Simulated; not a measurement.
# C₃H₇FSi: a spread of methods and bases, part 2 of 2

Gaussian basis; the settings change from run to run. The steps go on from the part before.

## Step 8: RPBE/6-31G

This run has multiplicity 3, restricted open-shell orbitals.

in.yaml

```yaml
crystal:
  periodic: [false, false, false]
  atoms:
    - {symbol: C, position_ang: [-1.414812, 0.268969, -0.555241]}
    - {symbol: C, position_ang: [-0.072487, -0.408684, -0.432311]}
    - {symbol: C, position_ang: [0.472246, -0.662630, 1.025321]}
    - {symbol: Si, position_ang: [1.478939, 0.455664, -0.000892]}
    - {symbol: F, position_ang: [1.438914, 2.022562, 0.307829]}
    - {symbol: H, position_ang: [-1.612226, 0.570022, -1.586628]}
    - {symbol: H, position_ang: [-1.466872, 1.169992, 0.061825]}
    - {symbol: H, position_ang: [-2.224088, -0.395936, -0.235718]}
    - {symbol: H, position_ang: [0.032565, -1.281296, -1.075306]}
    - {symbol: H, position_ang: [0.785896, -1.673957, 1.264961]}
    - {symbol: H, position_ang: [-0.144019, -0.224750, 1.807358]}
    - {symbol: H, position_ang: [2.802945, 0.104745, -0.547201]}
basis:
  gaussian: {orbitals: 6-31G}
magnetization: {spin_polarized: false, initial_magnetization: 2}
hamiltonian: {xc: {name: RPBE}}
output: {forces: true}
```

Command:

```console
> dft run in.yaml --threads 4 --pin off --events-out ev --progress --plain --max-ram 10444MiB
```

What it wrote:

```text
Functional definition: RPBE
  name "RPBE"
  cite "Hammer, Hansen & Nørskov, Phys. Rev. B 59, 7413 (1999) doi:10.1103/PhysRevB.59.7413"
  cite "Perdew, Burke & Ernzerhof, Phys. Rev. Lett. 77, 3865 (1996) doi:10.1103/PhysRevLett.77.3865"
  parameter kappa = 0.804
  parameter beta = 0.06672455060314922
  exchange = rpbe_x(kappa = kappa, mu = beta*pi^2/3)
  correlation = pbe_c(beta = beta)
820 factors; integrals over basis functions are off by at most 1.9e-4 eV
mean field evaluation 1: about -13802.0111 eV, gradient 5.8e1 eV
mean field evaluation 2: about -13801.9868 eV, gradient 5.8e1 eV
mean field evaluation 4: about -13808.1230 eV, gradient 3.1e1 eV
mean field evaluation 8: about -13810.2627 eV, gradient 4.5e-1 eV
mean field evaluation 16: about -13810.2633 eV, gradient 1.7e-2 eV
mean field evaluation 32: about -13589.2044 eV, gradient 1.8e2 eV
mean field evaluation 64: about -13810.1188 eV, gradient 1.4e0 eV
mean field evaluation 96: about -13809.5638 eV, gradient 1.2e1 eV
mean field -13810.26333280 eV, -507.5178165477 hartree, gradient 9.6e-6 eV, S^2 2.000000; 10 other end points of the search recorded, 0 dependent functions left out
the calculation of the forces begins
reference -13810.26336895 eV, -507.5178178761 hartree; 25, 23 occupied and 38, 40 virtual orbitals, 820 factors
Total energy: -13810.26336895 eV, -507.5178178761 hartree
Atom 0 at    -1.414812     0.268969    -0.555241 Å, force     0.513593     0.855950    -0.539931 eV/Å
Atom 1 at    -0.072487    -0.408684    -0.432311 Å, force    -3.225219    -4.466885     1.935038 eV/Å
Atom 2 at     0.472246    -0.662630     1.025321 Å, force    -2.430343    -0.802369    -0.560019 eV/Å
Atom 3 at     1.478939     0.455664    -0.000892 Å, force     4.040657    -0.109369    -2.522913 eV/Å
Atom 4 at     1.438914     2.022562     0.307829 Å, force     0.531260     6.387340     2.109603 eV/Å
Atom 5 at    -1.612226     0.570022    -1.586628 Å, force    -0.091325     0.126404    -0.440717 eV/Å
Atom 6 at    -1.466872     1.169992     0.061825 Å, force     0.012562     0.393816     0.276301 eV/Å
Atom 7 at    -2.224088    -0.395936    -0.235718 Å, force    -0.138445    -0.550698     0.164209 eV/Å
Atom 8 at     0.032565    -1.281296    -1.075306 Å, force     0.097073    -0.657202    -0.671622 eV/Å
Atom 9 at     0.785896    -1.673957     1.264961 Å, force     0.472441    -0.620257    -0.169267 eV/Å
Atom 10 at    -0.144019    -0.224750     1.807358 Å, force    -0.186655     0.328492     0.588347 eV/Å
Atom 11 at     2.802945     0.104745    -0.547201 Å, force     0.404400    -0.885221    -0.169029 eV/Å
Dipole moment:    -0.367168    -0.795882     0.076623 e Å
```

Wall time 8 s (4 threads of Arm Neoverse V1, shared host).

Largest force 6.748 eV/Å, dipole 4.23 D.

## Step 9: wB97M-V/def2-SVP

Set apart from the defaults: a point charge of 1.00 e beside it.

in.yaml: that of step 8 with these lines changed.

```diff
@@ -16,5 +16,4 @@
 basis:
-  gaussian: {orbitals: 6-31G}
-magnetization: {spin_polarized: false, initial_magnetization: 2}
-hamiltonian: {xc: {name: RPBE}}
+  gaussian: {orbitals: def2-SVP, point_charges: [{charge: 1.00, position_ang: [6.146, 0.071, -0.034]}]}
+hamiltonian: {xc: {name: wB97M-V}}
 output: {forces: true}
```

Same command.

What it wrote:

```text
Functional definition: wB97M-V
  name "wB97M-V"
  cite "Mardirossian & Head-Gordon, J. Chem. Phys. 144, 214110 (2016) doi:10.1063/1.4952647"
  cite "Becke, J. Chem. Phys. 107, 8554 (1997) doi:10.1063/1.475007"
  cite "Vydrov & Van Voorhis, J. Chem. Phys. 133, 244103 (2010) doi:10.1063/1.3521275"
  # Of w^i u^j: cxij and so on, Table III.
  parameter omega = 0.3/bohr
  parameter cx = 0.15
  parameter cx01 = 1.007
  parameter cx10 = 0.259
  parameter css00 = 0.443
  parameter css04 = -1.437
  parameter css10 = -4.535
  parameter css20 = -3.390
  parameter css43 = 4.278
  parameter cos00 = 1.000
  parameter cos10 = 1.358
  parameter cos20 = 2.924
  parameter cos21 = -8.812
  parameter cos60 = -1.390
  parameter cos61 = 9.142
  parameter b = 6.0
  parameter c = 0.01
  gx(w, u) = 1 - cx + cx01*u + cx10*w
  gss(w, u) = css00 + css04*u^4 + css10*w + css20*w^2 + css43*w^4*u^3
  gos(w, u) = cos00 + cos10*w + (cos20 + cos21*u)*w^2 + (cos60 + cos61*u)*w^6
  exchange = spin_sum(e_x_unif_sr(omega)*gx(b97_w, b97_u_x)) + cx*exact_x_sr(omega) + exact_x_lr(omega)
  correlation = spin_sum(e_c_pw_mod_same_spin*gss(b97_w, b97_u_same))
      + integral(e_c_pw_mod_opposite_spin*gos(b97_w_opposite, b97_u_opposite)) + vv10(b, c)
1093 factors; integrals over basis functions are off by at most 1.5e-3 eV
324 factors; integrals over basis functions are off by at most 6.9e-6 eV
mean field evaluation 1: about -13805.0345 eV, gradient 4.6e1 eV
mean field evaluation 2: about -13806.3276 eV, gradient 4.1e1 eV
mean field evaluation 4: about -13809.9065 eV, gradient 1.5e0 eV
mean field evaluation 8: about -13810.0159 eV, gradient 1.1e-1 eV
mean field evaluation 16: about -13810.0159 eV, gradient 4.5e-5 eV
mean field -13810.01594534 eV, -507.5087252263 hartree, gradient 4.5e-5 eV, S^2 0.000000; 0 other end points of the search recorded, 0 dependent functions left out
the calculation of the forces begins
reference -13810.01598680 eV, -507.5087267500 hartree; 24, 24 occupied and 85, 85 virtual orbitals, 1093 factors
Total energy: -13810.01598680 eV, -507.5087267500 hartree
Atom 0 at    -1.414812     0.268969    -0.555241 Å, force     0.008708     0.062218    -0.035083 eV/Å
Atom 1 at    -0.072487    -0.408684    -0.432311 Å, force     0.169520    -0.007128     0.120775 eV/Å
Atom 2 at     0.472246    -0.662630     1.025321 Å, force     0.152217     0.018976    -0.186168 eV/Å
Atom 3 at     1.478939     0.455664    -0.000892 Å, force    -0.507723    -0.709816    -0.189483 eV/Å
Atom 4 at     1.438914     2.022562     0.307829 Å, force     0.221433     0.960260     0.165561 eV/Å
Atom 5 at    -1.612226     0.570022    -1.586628 Å, force    -0.051928     0.056822    -0.210614 eV/Å
Atom 6 at    -1.466872     1.169992     0.061825 Å, force    -0.024397     0.204541     0.132767 eV/Å
Atom 7 at    -2.224088    -0.395936    -0.235718 Å, force    -0.122288    -0.137440     0.054957 eV/Å
Atom 8 at     0.032565    -1.281296    -1.075306 Å, force     0.022941    -0.270165    -0.172792 eV/Å
Atom 9 at     0.785896    -1.673957     1.264961 Å, force     0.041835    -0.338512     0.087350 eV/Å
Atom 10 at    -0.144019    -0.224750     1.807358 Å, force    -0.143726     0.135796     0.255740 eV/Å
Atom 11 at     2.802945     0.104745    -0.547201 Å, force     0.307171     0.007327    -0.012230 eV/Å
Dipole moment:    -0.339186    -0.260583    -0.046468 e Å
```

Run time: 8.5 s. Hardware: 4 threads of Arm Neoverse V1, shared host; peak memory 0.33 GiB.

Largest force 0.999 eV/Å, dipole 2.07 D.

## Step 10: revPBE0/def2-TZVPD

Set apart from the defaults: unrestricted orbitals, finite nuclei, the search for lower states set to full.

in.yaml: that of step 9 with these lines changed.

```diff
@@ -16,4 +16,5 @@
 basis:
-  gaussian: {orbitals: def2-SVP, point_charges: [{charge: 1.00, position_ang: [6.146, 0.071, -0.034]}]}
-hamiltonian: {xc: {name: wB97M-V}}
-output: {forces: true}
+  gaussian: {orbitals: def2-TZVPD, nuclear_model: gaussian}
+magnetization: {spin_polarized: true, initial_magnetization: 0}
+hamiltonian: {xc: {name: revPBE0}}
+scf: {lower_state_search: full}
```

Launched as before.

What it wrote:

```text
Functional definition: revPBE0
  name "revPBE0"
  cite "Zhang & Yang, Phys. Rev. Lett. 80, 890 (1998) doi:10.1103/PhysRevLett.80.890"
  cite "Adamo & Barone, J. Chem. Phys. 110, 6158 (1999) doi:10.1063/1.478522"
  cite "Perdew, Burke & Ernzerhof, Phys. Rev. Lett. 77, 3865 (1996) doi:10.1103/PhysRevLett.77.3865"
  parameter a = 0.25
  parameter kappa = 1.245
  parameter beta = 0.06672455060314922
  exchange = (1 - a)*pbe_x(kappa = kappa, mu = beta*pi^2/3) + a*exact_x
  correlation = pbe_c(beta = beta)
1372 factors; their error is unknown
mean field evaluation 1: about -13807.7596 eV, gradient 5.0e1 eV
mean field evaluation 2: about -13793.8782 eV, gradient 7.0e1 eV
mean field evaluation 4: about -13818.8297 eV, gradient 4.3e0 eV
mean field evaluation 8: about -13818.8962 eV, gradient 6.3e-2 eV
mean field evaluation 16: about -13818.8859 eV, gradient 7.0e-5 eV
mean field -13818.88593496 eV, -507.8346913325 hartree, gradient 2.1e-5 eV, S^2 0.000000; 0 other end points of the search recorded, 0 dependent functions left out
reference -13818.88598818 eV, -507.8346932884 hartree; 24, 24 occupied and 233, 233 virtual orbitals, 1372 factors
Total energy: -13818.88598818 eV, -507.8346932884 hartree
```

It took 10 s on 4 threads of Arm Neoverse V1, shared host; peak memory 0.88 GiB.

⟨S²⟩ 0.000.

## Step 11: All runs side by side

| level | charge | multiplicity | geometry | functions | energy (eV) | time |
| --- | --- | --- | --- | --- | --- | --- |
| B97/6-31G | 0 | 1 | shaken | 63 | -13812.219 | 2.5 s |
| HSE06/ANO-RCC-VTZP | 0 | 1 | scaled | 252 | -13832.625 | 3.8 min |
| BHLYP/def2-mTZVPP | 0 | 1 | relaxed | 143 | -13819.866 | 3 s |
| rPW86-PBE/pcseg-2 | 0 | 1 | scaled | 252 | -13840.495 | 6 s |
| SVWN5/cc-pVTZ | 0 | 1 | relaxed | 252 | -13743.824 | 18 s |
| r2SCAN50/aug-pcseg-2 | 0 | 1 | shaken | 395 | -13817.390 | 93 s |
| RPBE/6-31G | 0 | 3 | relaxed | 63 | -13810.263 | 8 s |
| wB97M-V/def2-SVP | 0 | 1 | relaxed, point charge | 109 | -13810.016 | 8.5 s |
| revPBE0/def2-TZVPD | 0 | 1 | relaxed | 257 | -13818.886 | 10 s |

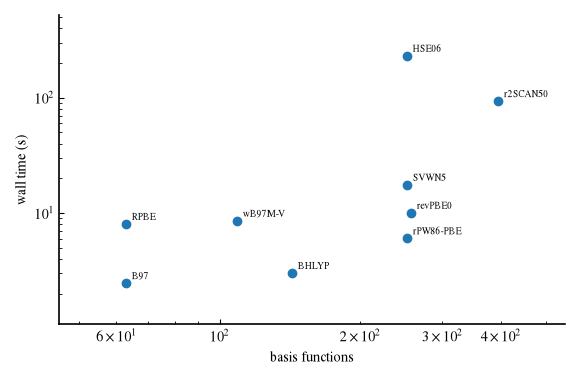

Wall time against the number of basis functions (shared host).

## Step 12: Outcome

The summary covers parts 1 to 2.

| quantity | value |
| --- | --- |
| runs | 9 |
| quickest | B97/6-31G, 2.5 s |
| slowest | HSE06/ANO-RCC-VTZP, 3.8 min |
| spread of total energies, same state and geometry | 76.0 eV |
| dipole, same state and geometry | 1.31 to 1.39 D |

What this shows: HSE06/ANO-RCC-VTZP took 94 times as long as B97/6-31G. The jobs differ in tasks and options as well as level. The totals spread over 76 eV; they can't be compared across methods or bases. At the PBE0-D4/def2-TZVP geometry and in the same state, runs without warnings or point charges leave forces up to 0.59 eV/Å (SVWN5/cc-pVTZ), against 9.0 eV/Å where the atoms were moved.
